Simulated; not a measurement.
# Formation energy and levels of the vacancy V_O (site 2) in K2MoO4 (C2/m)

Charge states of V_O (site 2) in K2MoO4 (C2/m), set against the band edges. Model: a cell of 56 host atoms with 1 O taken out.

Method: place-levels on PBEsol runs: charge-transition levels and formation energies with image-charge correction and potential alignment at the atomic sites.

**1. Set-up**

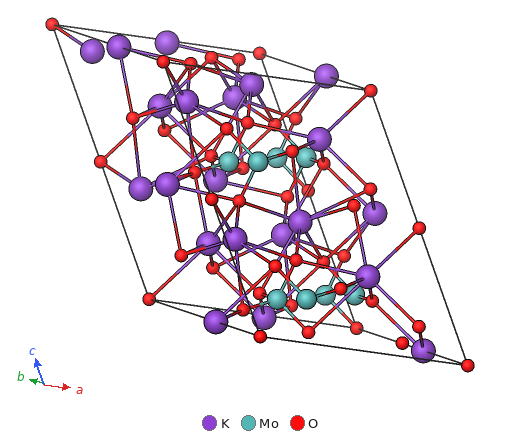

The cell as given, slightly off an axis (potassium purple, molybdenum teal, oxygen red). Bonds to atoms that aren't drawn are left out. Some periodic images of atoms are drawn too.

The cell holds 55 atoms: 16 K, 8 Mo and 31 O. Cell: a = 9.638 Å, b = 11.282 Å, c = 13.703 Å, α = 44.1°, β = 91.4°, γ = 81.4°. It derives from K2MoO4 (space group C2/m). Nearest the centre at fractional (0.637, 0.725, 0.363): Mo23 at 1.77 Å, K15 at 2.65 Å, K11 at 2.75 Å, O36 at 2.90 Å, O29 at 2.90 Å, O54 at 2.94 Å, K5 at 3.19 Å, K8 at 3.19 Å.

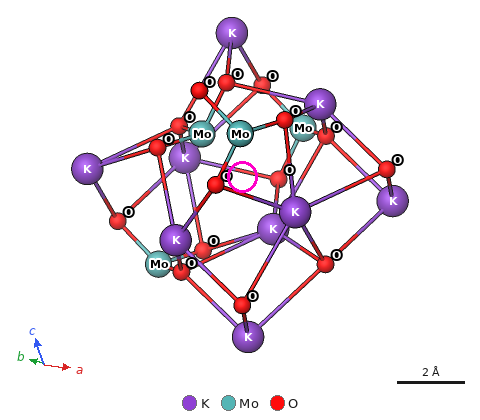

The atoms within 5 Å of the centre. A ring marks the centre wherever it is empty.

The host's dielectric constants go in as inputs: (2.71, 2.75, 2.72) for the electrons alone, principal values (5.40, 6.49, 13.84) with the ions, from a response run on this crystal (DFPT, PBEsol) at that run's own cell.

The cell's shortest repeat is 9.6 Å.

**2. What was run first**

A transition level is the Fermi level at which two charge states cost the same, so each charge needs its own total energy, at its own relaxed structure.

Random displacements of about 0.05 Å break the site symmetry at the start, so that the relaxation can reach a distorted minimum if there is one. Forces are taken at one point at (¼, ¼, ¼). The cell holds 1 electron more than the neutral one, with a uniform background that keeps it neutral on the whole. The electron count is odd, so at least one spin is unpaired; this run locks the moment at 1 μB.

The sampling was tested on the host first: at the k-points planned (1x1x1 shifted 0.25 0.25 0.25) its energy lies 0.000 eV an atom from the dense-mesh value, under the bound of 0.02 eV set for this test; that bounds the host's error, not the defect's.

One state's input; the others differ in charge, spin, start and seed, and in occupations where the table says so.

File qm1_M1.relax/input.yaml:

```yaml
crystal:
  lattice:
    - [-3.24276049, 6.0559037, 6.76040207]
    - [9.04886798, 0.0, 6.73828767]
    - [12.29162847, 6.0559037, -0.0221144]
  atoms:
    - { symbol: K, position: [0.13761593, 0.62723073, 0.36238407] }
    - { symbol: K, position: [0.13761593, 0.62723073, 0.86238407] }
[... 2 atom lines left out ...]
    - { symbol: K, position: [0.36238407, 0.87276927, 0.13761593] }
[... 2 atom lines left out ...]
    - { symbol: K, position: [0.86238407, 0.37276927, 0.63761593] }
[... 2 atom lines left out ...]
    - { symbol: K, position: [0.70372179, 0.54731594, 0.29627821] }
[... 3 atom lines left out ...]
    - { symbol: K, position: [0.79627821, 0.95268406, 0.20372179] }
[... 1 atom line left out ...]
    - { symbol: Mo, position: [0.47504714, 0.29941831, 0.02495286] }
    - { symbol: Mo, position: [0.47504714, 0.29941831, 0.52495286] }
[... 1 atom line left out ...]
    - { symbol: Mo, position: [0.97504714, 0.79941831, 0.52495286] }
[... 2 atom lines left out ...]
    - { symbol: Mo, position: [0.52495286, 0.70058169, 0.47504714] }
[... 1 atom line left out ...]
    - { symbol: O, position: [0.41436176, 0.51096924, 0.34694589] }
[... 1 atom line left out ...]
    - { symbol: O, position: [0.91436176, 0.01096924, 0.34694589] }
[... 1 atom line left out ...]
    - { symbol: O, position: [0.34694589, 0.72772311, 0.41436176] }
[... 6 atom lines left out ...]
    - { symbol: O, position: [0.58563824, 0.48903076, 0.65305411] }
[... 2 atom lines left out ...]
    - { symbol: O, position: [0.65305411, 0.27227689, 0.08563824] }
    - { symbol: O, position: [0.65305411, 0.27227689, 0.58563824] }
[... 5 atom lines left out ...]
    - { symbol: O, position: [0.86343408, 0.77532748, 0.13656592] }
[... 1 atom line left out ...]
    - { symbol: O, position: [0.47534799, 0.14239928, 0.02465201] }
[... 2 atom lines left out ...]
    - { symbol: O, position: [0.97534799, 0.64239928, 0.52465201] }
    - { symbol: O, position: [0.02465201, 0.35760072, 0.47534799] }
[... 1 atom line left out ...]
    - { symbol: O, position: [0.52465201, 0.85760072, 0.47534799] }
    - { symbol: O, position: [0.52465201, 0.85760072, 0.97534799] }
  host:
    repeats: [1, 1, 1]
    atoms:
      - { symbol: K, position: [0.13761593, 0.62723073, 0.36238407] }
      - { symbol: K, position: [0.13761593, 0.62723073, 0.86238407] }
      # ... 54 more atoms of the perfect host
total_charge: -1
basis:
  ecutwfc: 420
  xc_grid: 2
hamiltonian:
  xc: pbesol
kpoints:
  mp_grid: { grid: [1, 1, 1], shift: [0.25, 0.25, 0.25] }
magnetization:
  spin_polarized: true
  initial_magnetization: 1
  spin_locking: { lock_magnetization: hard }
scf:
  occupations: { method: fixed }
  max_iter: 60
output:
  forces: true
  charged_corrections:
    epsilon: [2.71, 2.75, 2.72]
    static_epsilon: [[6.43, 0.0, -0.24], [0.0, 13.84, 0.0], [-0.24, 0.0, 5.46]]
    defect_position: [0.636566, 0.724673, 0.363434]
relax:
  f_tol: 0.02
  max_steps: 80
  random_displacement: { amplitude: 0.05, seed: 2632 }
checkpoint:
  write: "../qm1_M1.relax.run"
  compress: false
  write_wavefunctions: true
  write_every: 100000
```

Launch:

```console
dft run input.yaml --threads 4 --pin off --max-ram 7536MiB --backend cpu --events-out ev --progress --plain --runs-dir out
```

Defect states can disperse in a cell of this size, so the energy is taken again at a 2×2×2 shifted mesh, on the relaxed structure.

The run of this state that the levels use, under PBEsol:

File qm1_M1.point/input.yaml:

```yaml
crystal:
  checkpoint: "../qm1_M1.relax.run"
  host: checkpoint
total_charge: -1
basis:
  ecutwfc: 420
  xc_grid: 2
hamiltonian:
  xc: pbesol
kpoints:
  mp_grid: { grid: [2, 2, 2], shift: [0.5, 0.5, 0.5] }
magnetization:
  spin_polarized: true
  initial_magnetization: 1
  spin_locking: { lock_magnetization: hard }
scf:
  occupations: { method: fermi_dirac, width: 0.01 }
  max_iter: 60
output:
  forces: true
  eigenvalues: true
  charged_corrections:
    epsilon: [2.71, 2.75, 2.72]
    static_epsilon: [[6.43, 0.0, -0.24], [0.0, 13.84, 0.0], [-0.24, 0.0, 5.46]]
    defect_position: [0.636566, 0.724673, 0.363434]
  eigenstates: { localisation: true }
  populations: true
  efg: {}
checkpoint:
  read: "../qm1_M1.relax.run"
  write: "../qm1_M1.point.run"
  compress: false
  write_wavefunctions: false
  write_every: 100000
```

Relaxations under PBEsol at one point at (¼, ¼, ¼); times on 4 threads of Arm Neoverse V1, shared host:

| charge | moment (μB) | occupations | outcome | steps | largest displacement against the far atoms (Å) | time |
| --- | --- | --- | --- | --- | --- | --- |
| −1 | 1 | fixed | converged | 13 | 0.32 | 9.3 min |
| 0 | 0 | fixed | converged | 6 | 0.26 | 77 s |
| +1 | 1 | fixed | converged | 6 | 0.36 | 3 min |
| +2 | 0 | fixed | converged | 19 | 1.85 | 4.1 min |

Single points under PBEsol at a 2×2×2 shifted mesh; times on 4 threads of Arm Neoverse V1, shared host:

| charge | moment (μB) | occupations | outcome | time |
| --- | --- | --- | --- | --- |
| −1 | 1 | fermi-dirac | converged | 4.1 min |
| 0 | 0 | fermi-dirac | converged | 77 s |
| +1 | 1 | fermi-dirac | converged | 3 min |
| +2 | 0 | fermi-dirac | converged | 82 s |

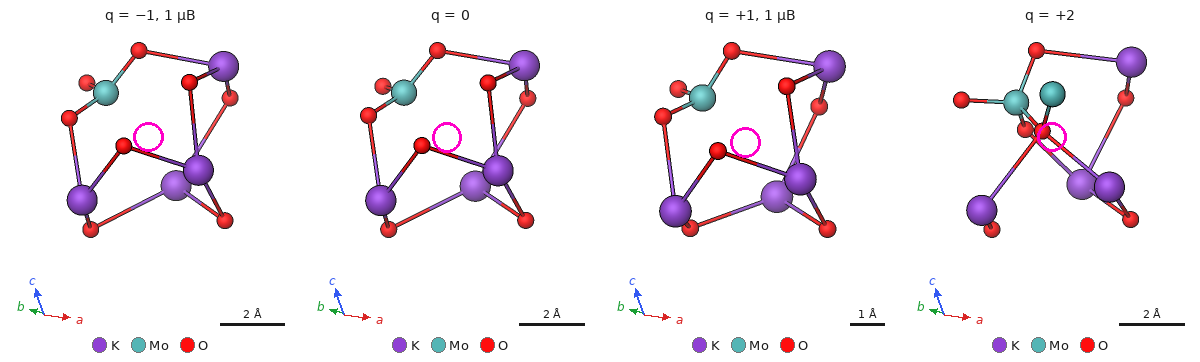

The structures near the centre after relaxation with PBEsol, by charge. A ring marks the centre wherever it is empty.

Distances (Å) from the ideal centre to the nearest atoms after relaxation with PBEsol:

| charge | moment (μB) | 1. | 2. | 3. | 4. | 5. | 6. |
| --- | --- | --- | --- | --- | --- | --- | --- |
| −1 | 1 | Mo 1.93 | K 2.61 | O 2.73 | O 2.77 | K 2.77 | O 3.13 |
| 0 | 0 | Mo 1.93 | K 2.61 | O 2.73 | O 2.74 | K 2.79 | O 3.11 |
| +1 | 1 | Mo 1.84 | O 2.74 | K 2.75 | O 2.77 | K 2.87 | O 3.09 |
| +2 | 0 | O 1.29 | Mo 1.64 | O 2.06 | K 2.70 | O 2.78 | O 3.16 |

**3. place-levels, PBEsol**

A charged cell interacts with its images and the background, and its potential has another zero than the host's. place-levels removes the first by a point-charge model, screened by the static dielectric constant since the ions have relaxed around the charge, and the second by comparing potentials at atoms far from the defect.

The host is a run of the defect-free crystal in the same cutoffs, grids and k-points, so that basis and sampling errors cancel in part in the differences. Its band edges come from a run of the primitive cell that searches the zone for them. The host is run in a cell of 28 atoms on a matching mesh. Chemical potentials are energies per atom of O (O2 molecule), run with the same functional and cutoff.

File levels.point.yaml:

```yaml
host:
  run: host.point.run
  levels_from: { run: edges.point.run }
states: [qm1_M1.point.run, q0.point.run, qp1_M1.point.run, qp2.point.run]
geometry_from:
  qm1_M1.point.run: qm1_M1.relax.run
  q0.point.run: q0.relax.run
  qp1_M1.point.run: qp1_M1.relax.run
  qp2.point.run: qp2.relax.run
  host.point.run: host.relax.run
chemical_potentials:
  O:
    energy: -558.282649
    dataset: "<sha256 of the dataset>"
epsilon: [2.71, 2.75, 2.72]
static_epsilon:
  - [6.43, 0.0, -0.24]
  - [0.0, 13.84, 0.0]
  - [-0.24, 0.0, 5.46]
vertical:
  - { from: qm1_M1.point.run, to: qm1_M1.point_neutral.run }
  - { from: qp1_M1.point.run, to: qp1_M1.point_neutral.run }
  - { from: qp2.point.run, to: qp2.point_neutral.run }
```

Launch:

```console
dft place-levels levels.point.yaml -- --threads 4 --pin off --max-ram 7536MiB
```

Numbers of over 12 decimals in the logs are rounded to 6 here.

Output:

```text
[... repeated set-up lines and file paths are left out, and long positions are rounded to six places ...]
(+2/+1) 2.991 eV above the valence edge, 1.336 eV under the conduction edge; not on the lower envelope
(+1/0) 2.086 eV above the valence edge, 2.242 eV under the conduction edge; not on the lower envelope
(0/-1) 4.328 eV above the valence edge (+4.494 eV without the band-filling correction), 0.000 eV under the conduction edge
(+2/0) 2.538 eV above the valence edge, 1.789 eV under the conduction edge: charges between them are lowest nowhere
formation energy of charge +2: -0.037 eV with the Fermi level at the valence edge
formation energy of charge +1: +2.955 eV with the Fermi level at the valence edge
formation energy of charge 0: +5.040 eV with the Fermi level at the valence edge
formation energy of charge -1: +9.368 eV with the Fermi level at the valence edge
vertical -1 to 0: no energy, since no alignment is typed
  the change from vertical[0].from (qm1_M1.point.run) to vertical[0].to (qm1_M1.point_neutral.run): by its potential at epsilon [2.71, 2.75, 2.72] it stands at 0.556 0.739 0.450, with an rms radius of about 3.9 Å (2.3 1.9 2.5 Å across the planes of the cell's [...]
vertical +1 to 0: no energy, since no alignment is typed
  the change from vertical[1].from (qp1_M1.point.run) to vertical[1].to (qp1_M1.point_neutral.run): by its potential at epsilon [2.71, 2.75, 2.72] it stands at 0.560 0.731 0.441, with an rms radius of about 1.0 Å (0.5 0.6 0.5 Å across the planes of the cell's [...]
vertical +2 to 0: no energy, since no alignment is typed
  the change from vertical[2].from (qp2.point.run) to vertical[2].to (qp2.point_neutral.run): by its potential at epsilon [2.71, 2.75, 2.72] it stands at 0.508 0.470 0.496, with an rms radius of about 3.5 Å (1.9 2.3 1.9 Å across the planes of the cell's [...]
  edges by pbesol of host.levels_from (edges.point.run), its mesh sampled to repeats of 29.99 Å (the valence edge +0.050 eV and the conduction edge -0.052 eV from those of the host's own run), gap 4.328 eV; the host is sampled to repeats of 19.28 Å
  the defect's cells are sampled to repeats of 19.28 Å, like sampling
  charge +2: -80870.0794 eV with its correction of +0.733 eV, at epsilon [[6.43, 0, -0.24], [0, 13.84, 0], [-0.24, 0, 5.46]], aligned at sites: -0.1341 eV, mean over 27 atomic sites at or beyond 4.82 Å from the defect at [0.6366, 0.7247, 0.3634], with [...]
  charge +1: -80863.5344 eV with its correction of +0.172 eV, at epsilon [[6.43, 0, -0.24], [0, 13.84, 0], [-0.24, 0, 5.46]], aligned at sites: -0.0785 eV, mean over 28 atomic sites at or beyond 4.82 Å from the defect at [0.6366, 0.7247, 0.3634], with [...]
  charge 0: +0.000 eV for its dipole among its images, +0.000 omitted
  charge -1: -80849.8466 eV with its correction of +0.258 eV, at epsilon [[6.43, 0, -0.24], [0, 13.84, 0], [-0.24, 0, 5.46]], aligned at sites: -0.0074 eV, mean over 28 atomic sites at or beyond 4.82 Å from the defect at [0.6366, 0.7247, 0.3634], with [...]
  states[0] (qm1_M1.point.run): levels filled in part (TS 0.006 eV): its energy is of no whole electron's
  of states[3] (qp2.point.run): it parts from the run at its places by a charge that spreads by about 2.3 Å along one vector (1.3 Å or more is wide), by its potential at epsilon [2.71, 2.75, 2.72], taken for that of held ions (one typed too small widens it), [...]
  of states[2] (qp1_M1.point.run): its displacements don't fall off away from the defect: farther atoms stand 0.07 Å off the host's places. [...]
  of states[1] (q0.point.run): its displacements don't fall off away from the defect: farther atoms stand 0.015 Å off the host's places. [...]
  of states[0] (qm1_M1.point.run): it parts from the run at its places by a charge that spreads by about 2.5 Å along one vector (1.6 Å or more is wide), by its potential at epsilon [2.71, 2.75, 2.72], taken for that of held ions (one typed too small widens [...]
  vertical[0].from (qm1_M1.point.run): levels filled in part (TS 0.006 eV): its energy is of no whole electron's
  of vertical[0].from (qm1_M1.point.run): its displacements don't fall off away from the defect: farther atoms stand 0.05 Å off the host's places. [...]
  of vertical[0].to (qm1_M1.point_neutral.run): its displacements don't fall off away from the defect: farther atoms stand 0.05 Å off the host's places. [...]
  of vertical[1].from (qp1_M1.point.run): its displacements don't fall off away from the defect: farther atoms stand 0.07 Å off the host's places. [...]
  of vertical[1].to (qp1_M1.point_neutral.run): its displacements don't fall off away from the defect: farther atoms stand 0.07 Å off the host's places. [...]
  of vertical[2].from (qp2.point.run): it parts from the run at its places by a charge that spreads by about 2.3 Å along one vector (1.3 Å or more is wide), by its potential at epsilon [2.71, 2.75, 2.72], taken for that of held ions (one typed too small [...]
  vertical[2].to (qp2.point_neutral.run): levels filled in part (TS 0.021 eV): its energy is of no whole electron's
```

It took 0.53 s on 4 threads of Arm Neoverse V1, shared host.

Under PBEsol the gap is 4.33 eV, (+2/+1) 2.99, (+1/0) 2.09, (0/−1) 4.33 (with band filling) eV; the steps are inverted, so the lowest state changes at (+2/0) 2.54 eV.

Levels between the charges placed, in eV above the valence top:

|  | gap (eV) | (+2/+1) | (+1/0) | (0/−1) |
| --- | --- | --- | --- | --- |
| PBEsol | 4.33 | 2.99 | 2.09 | 4.33 |

Corrections by state:

| charge | moment (μB) | image terms and alignment (eV) | band filling (eV) | ε used | over the lowest of its charge, as the program ranks them, band filling apart (eV) |
| --- | --- | --- | --- | --- | --- |
| +2 | 0.0 | 0.733 | - | principal values (5.40, 6.49, 13.84) | 0.000 |
| +1 | 1.0 | 0.172 | - | principal values (5.40, 6.49, 13.84) | 0.000 |
| 0 | 0.0 | 0.000 | - | - | 0.000 |
| −1 | 1.0 | 0.258 | -0.167 | principal values (5.40, 6.49, 13.84) | 0.000 |

The charged structures listed were also run neutral, and place-levels reads from each pair, by the potential or the spins, how wide the charge is by which they differ; that can be the carrier of either run.

| charge | rms radius (Å) | spread where it is widest against the cell (Å) | wide from (Å) | reading |
| --- | --- | --- | --- | --- |
| +2 | 3.5 | 2.29 | 1.32 | wide |
| +1 | 1.0 | 0.61 | 1.32 | narrow |
| −1 | 3.9 | 2.46 | 1.62 | wide |

The neutral runs of these pairs need not share the spin of the lowest neutral state, and very wide values only mean spread over the cell.

From the program's caveats on the states, each cut to its opening words:

- charge +2: it parts from the run at its places by a charge that spreads by about 2.3 Å along one vector (1.3 Å or more is wide), by its potential at epsilon [2.71, 2.75, [...]
- charge +2: its alignment with the host at atomic sites is doubtful: a part of the defect, O at [0.5247, 0.8576, 0.4753], stands 2.94 Å off the defect's place or the [...]
- charge +2: its alignment with the host at atomic sites is doubtful: the mean over the far sites moves by -0.0670 eV from their farther parts to their nearer, more than [...]
- charge +1 (1 μB): its displacements don't fall off away from the defect: farther atoms stand 0.07 Å off the host's places
- charge 0: its displacements don't fall off away from the defect: farther atoms stand 0.015 Å off the host's places
- charge −1 (1 μB): it parts from the run at its places by a charge that spreads by about 2.5 Å along one vector (1.6 Å or more is wide), by its potential at epsilon [2.71, 2.75, [...]
- charge −1 (1 μB): a band-filling correction moves a carrier to the host's band edge, which changes its energy by -0.167 eV
- charge −1 (1 μB): its displacements don't fall off away from the defect: farther atoms stand 0.05 Å off the host's places

Chemical potentials of the elements' reference phases, run alike. Formation energies (elemental references), with the Fermi level at the valence top and at the conduction bottom (gap 4.33 eV):

| charge | at valence top (eV) | at conduction bottom (eV) | correction included (eV) |
| --- | --- | --- | --- |
| +2 | -0.04 | 8.62 | 0.73 |
| +1 | 2.95 | 7.28 | 0.17 |
| 0 | 5.04 | 5.04 | 0.00 |
| −1 | 9.37 | 5.04 | 0.09 |

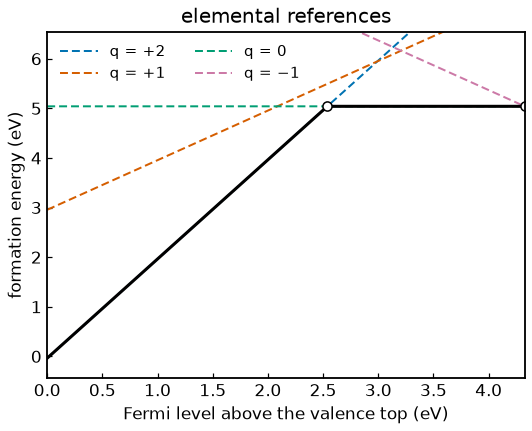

Formation energy against Fermi level; the thick line follows the lowest charge state and circles mark the transition levels.

Charge transition levels, in eV, zero at the valence-band top of the host:

|  | conduction bottom | valence top |
| --- | --- | --- |
| V_O2 | 4.33 | 0.00 |

|  | level | energy (eV) |
| --- | --- | --- |
| V_O2 | (+2/0) | 2.54 |
| V_O2 | (0/−1) | 4.33 |

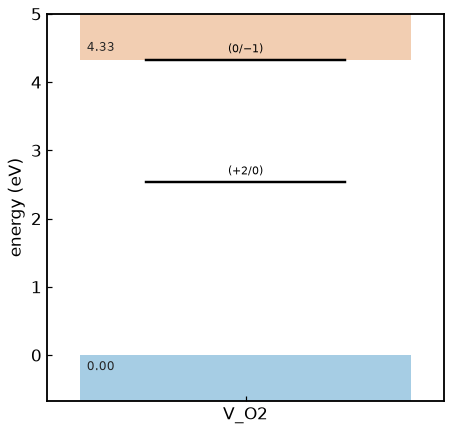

Charge transition levels. Shaded: valence and conduction bands.

**4. Effect of the sampling**

The relaxations' own energies give the levels at their sampling, for comparison.

File levels.relax_mesh.yaml:

```yaml
host:
  run: host.relax.run
  levels_from: { run: edges.relax.run }
states: [qm1_M1.relax.run, q0.relax.run, qp1_M1.relax.run, qp2.relax.run]
chemical_potentials:
  O:
    energy: -558.282649
    dataset: "<sha256 of the dataset>"
```

Launch:

```console
dft place-levels levels.relax_mesh.yaml -- --threads 4 --pin off --max-ram 7536MiB
```

Output:

```text
[...]
formation energy of charge +2: -0.037 eV with the Fermi level at the valence edge
formation energy of charge +1: +2.958 eV with the Fermi level at the valence edge
formation energy of charge 0: +5.039 eV with the Fermi level at the valence edge
formation energy of charge -1: +9.367 eV with the Fermi level at the valence edge
  edges by pbesol of host.levels_from (edges.relax.run), its mesh sampled to repeats of 29.99 Å (the valence edge +0.137 eV and the conduction edge -0.066 eV from those of the host's own run), gap 4.328 eV; the host is sampled to repeats of 9.64 Å
[... the lines on each state left out ...]
```

Elapsed: 0.18 s, on 4 threads.

Levels between neighbouring charges, in eV above the valence top:

|  | gap (eV) | (+2/+1) | (+1/0) | (0/−1) |
| --- | --- | --- | --- | --- |
| one point at (¼, ¼, ¼) | 4.33 | 3.00 | 2.08 | 4.33 |
| a 2×2×2 shifted mesh | 4.33 | 2.99 | 2.09 | 4.33 |

Going from one point at (¼, ¼, ¼) to a 2×2×2 shifted mesh moves the levels that carry no band-filling term by up to 0.00 eV and formation energies against the elements by up to 0.00 eV; band-filling terms, which differ between samplings, are in these energies.

(Continued in part 2 of 2.)

[Logs are printed without paths, hosts, clocks, repeated set-up lines and the standing remarks that a program may print on its own settings, such as how far it seeks lower states.]

[Hosts, paths, dates, database ids (printed as entryN), source tags and the programs' standing remarks are cut or masked in the printed files.]

[Where a table of states has a column of steps, it counts the stored structures, which are thinned; the runs took as many ionic steps or more.]

[A defect's name tells the site on which it was built; relaxed atoms can leave that site.]

[For some hosts the program warned that the k-mesh of the response run may be too coarse for force constants and the static dielectric constant; such warnings are not shown here.]
